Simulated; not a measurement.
# ε₂ of AlP by r²SCAN and PBE

AlP, cubic, space group F4̄3m (No. 216), a = 5.451 Å. The same cell was run with r²SCAN and PBE on 10 × 10 × 10 k-points, for independent particles. The plot shows ε₂.

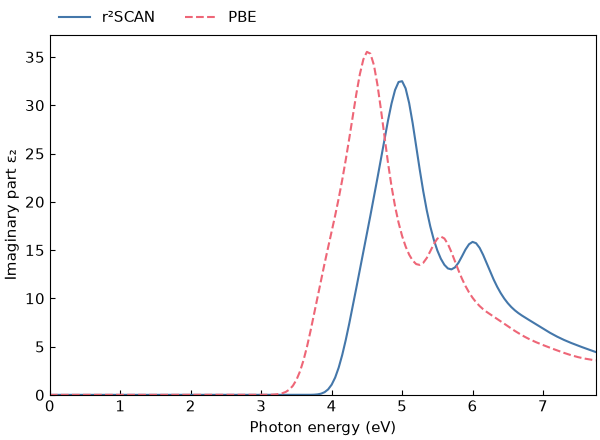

```
functional  smallest vertical gap (eV)    ε∞  one peak of ε₂ (eV)
    r²SCAN                        4.05  7.64                  5.0
       PBE                        3.35  8.71                  4.5
```

r²SCAN opens the widest vertical gap, 4.05 eV, 0.70 eV more than PBE, and has the lowest ε∞. Moved up by 0.45 eV, the curve of PBE stays within 9 % of the tallest peak from that of r²SCAN. Small bumps can be left over from the k-mesh. The attraction between electron and hole is left out; it would move strength to lower energies. Local fields are left out. With r²SCAN the smallest gap of all, 2.03 eV on the mesh, is indirect; the weak absorption that sets in there needs phonons and is missing here. All of these functionals as a rule give too small a gap.

Unless a measurement is named, the values are calculated.

Measured cost of the runs behind these results (SCF and optical response, AlP, 2 atoms, k-mesh 7×7×7, dense mesh 10×10×10), all on 2 threads of Arm Neoverse V1, shared host:

| level | cutoff | wall time |
| --- | --- | --- |
| PBE | 420 eV | 10 s |
| r2SCAN | 500 eV | 17 s |
